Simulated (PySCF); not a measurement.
# CO (carbon monoxide): wB97M-V/aug-cc-pVTZ

What is the vertical ionisation energy of CO (carbon monoxide) at wB97M-V/aug-cc-pVTZ? Input form: a Python script.

Program for the calculation: PySCF 2.14.0.

2 further runs of the same task are left out: 2 set aside as unsound or not needed. Runs told in other sessions of the task aren't counted.

**The experiment to reproduce.**

From NIST CCCBDB, for the gas: vertical ionisation energy 14.01 eV; dipole moment 0.11 D.

How close the calculation comes is told below.

## 1. The structure to begin with

The species is CO (2 atoms), meant as a singlet with charge 0. As SMILES, `[C-]#[O+]`. The coordinates come from a PBE0-D4/def2-TZVP relaxation.

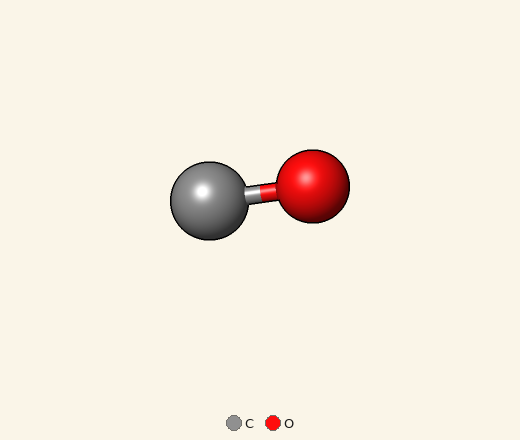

Viewed from a chosen angle; carbon grey, oxygen red.

## 2. A single-point energy at wB97M-V/aug-cc-pVTZ

File run.py:

```python
# [C-]#[O+]
from pyscf import gto, dft

molecule = gto.M(
    atom='''
C      0.479900    -0.155100     0.247200
O     -0.479900     0.155100    -0.247200
''',
    spin=0,
    max_memory=1860,
    verbose=3,
    basis='aug-cc-pvtz',
)

ks = dft.RKS(molecule)
ks.xc = 'wb97m-v'
ks.conv_tol = 1e-10
ks.grids.level = 5
ks.nlcgrids.level = 1
ks.kernel()
if not ks.converged:
    ks = ks.newton().run(ks.mo_coeff, ks.mo_occ)

e_tot = ks.e_tot
print(f'total energy: {e_tot:.8f} hartree')
```

The run is started by

```sh
$ OMP_NUM_THREADS=1 python run.py
```

Log:

```text
converged SCF energy = -113.334671090173
total energy: -113.33467109 hartree
```

Wall time 28 s (1 thread of Arm Neoverse N1, shared host); peak memory 0.47 GiB.

## 3. The doublet cation at the same level

File calc.py:

```python
from pyscf import gto, dft

molecule = gto.M(
    atom=[
    ('C', (0.479900, -0.155100, 0.247200)),
    ('O', (-0.479900, 0.155100, -0.247200)),
],
    basis='aug-cc-pvtz',
    charge=1,
    max_memory=1860,
    spin=1,
    verbose=4,
)

myscf = dft.UKS(molecule)
myscf.xc = 'wb97m-v'
myscf.conv_tol = 1e-10
myscf.nlcgrids.level = 1
myscf.grids.level = 5
myscf.kernel()
if not myscf.converged:
    myscf = myscf.newton().run(myscf.mo_coeff, myscf.mo_occ)

etot = myscf.e_tot
print('Final energy', etot)
```

The run is started by

```sh
$ OMP_NUM_THREADS=1 python calc.py
```

Log:

```text
PySCF version 2.14.0

[INPUT] num. atoms = 2
[INPUT] num. electrons = 13
[INPUT] charge = 1
[INPUT] spin (= nelec alpha-beta = 2S) = 1
[INPUT] symmetry False subgroup None
[INPUT] Mole.unit = angstrom
[INPUT] Symbol           X                Y                Z      unit          X                Y                Z       unit  Magmom
[INPUT]  1 C      0.479900000000  -0.155100000000   0.247200000000 AA    0.906879567179  -0.293096521920   0.467140297992 Bohr   0.0
[INPUT]  2 O     -0.479900000000   0.155100000000  -0.247200000000 AA   -0.906879567179   0.293096521920  -0.467140297992 Bohr   0.0

nuclear repulsion = 22.6117833039058
number of shells = 26
number of NR pGTOs = 116
number of NR cGTOs = 92
basis = aug-cc-pvtz
ecp = {}

[... 44 lines left out ...]
WARN: HOMO -0.369779043604494 >= LUMO -0.369779043604487
[... 50 lines left out ...]
converged SCF energy = -112.811789815281  <S^2> = 0.76648633  2S+1 = 2.0164189
Final energy -112.81178981528092
```

Wall time 52 s (1 thread of Arm Neoverse N1, shared host); peak memory 0.48 GiB.

## 4. What came out

Level: wB97M-V/aug-cc-pVTZ.

| quantity | value |
| --- | --- |
| singlet CO: total energy | -113.33467 Eh |
| singlet CO: dipole moment | 0.07 D |
| singlet CO: HOMO energy | -13.26 eV |
| singlet CO: LUMO energy | 1.14 eV |
| singlet CO: HOMO–LUMO gap | 14.40 eV |
| doublet cation: total energy | -112.81179 Eh |
| doublet cation: HOMO energy (highest over α and β) | -26.06 eV |
| doublet cation: LUMO energy (lowest over α and β) | -15.08 eV |
| doublet cation: ⟨S²⟩ | 0.766 |
| vertical ionisation energy (to the doublet cation) | 14.228 eV |

What this shows: Removing an electron at fixed nuclei costs 14.23 eV (328 kcal/mol). −ε(HOMO) before ionisation, 13.26 eV, is 0.97 eV below this ionisation energy. The measured vertical value is 14.01 eV (NIST CCCBDB): this level is 0.22 eV (1.6 %) too high. At wB97M-V/aug-cc-pVTZ: Experiment gives 0.11 D for the dipole moment (NIST CCCBDB), so the computed value is 0.04 D (32 %) too low.
